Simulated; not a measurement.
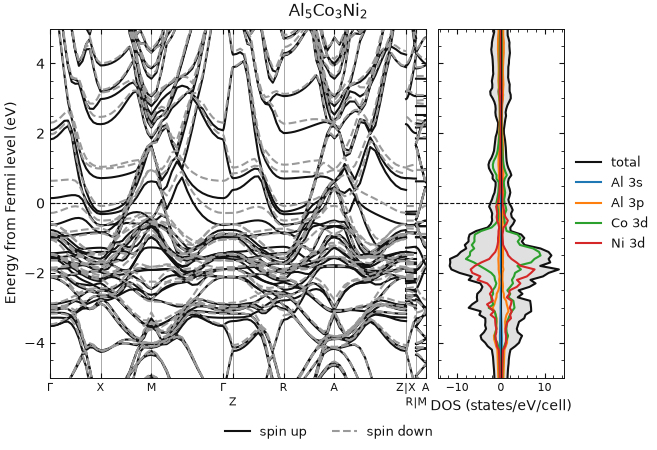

Band structure and density of states. Energies are counted from the Fermi level. The partial curves are projected on Löwdin-orthogonalised atomic shells. Spin-down states are drawn negative.

System: Al5Co3Ni2, space group P4/mmm, 10 atoms in the cell.

```xyz
10
Lattice="2.8456 0.0000 0.0000 0.0000 2.8456 0.0000 0.0000 0.0000 14.5830" Properties=species:S:1:pos:R:3 pbc="T T T"
Al    1.4228    1.4228   13.1458
Al    1.4228    1.4228    1.4372
Al    1.4228    1.4228    4.3162
Al    1.4228    1.4228    7.2915
Al    1.4228    1.4228   10.2667
Co    0.0000    0.0000   11.7112
Co    0.0000    0.0000    2.8718
Co    0.0000    0.0000    0.0000
Ni    0.0000    0.0000    5.7899
Ni    0.0000    0.0000    8.7931
```

Computed with an electronic-structure code: DFT r2SCAN, scalar-relativistic, plane waves, PAW, spin-polarised, 14×14×4 k mesh, 500 eV cutoff, Gaussian smearing of 0.1 eV.

**Metal, semiconductor or insulator?**

A metal: bands cross the Fermi level along this path.

**What is the density of states at the Fermi level?**

The density of states at the Fermi level is about 4.4 per eV and cell (mean within 0.25 eV), or 0.44 per atom.

The run may have settled in a state above the lowest, so this need not be the ground state. The structure is an invented one, so it need not be a known or stable phase. Some starting moments didn't survive the run.

Cost: the r2SCAN single point behind this (10 atoms in its input) took 10 min of wall time on 4 threads of Arm Neoverse V1, with a peak memory of 2.1 GiB. The command was `dft run input.yaml --threads 4 --pin off --max-ram 8192MiB --backend cpu --events-out ev --progress --plain --runs-dir out`. The host was shared, and the program was a development build.
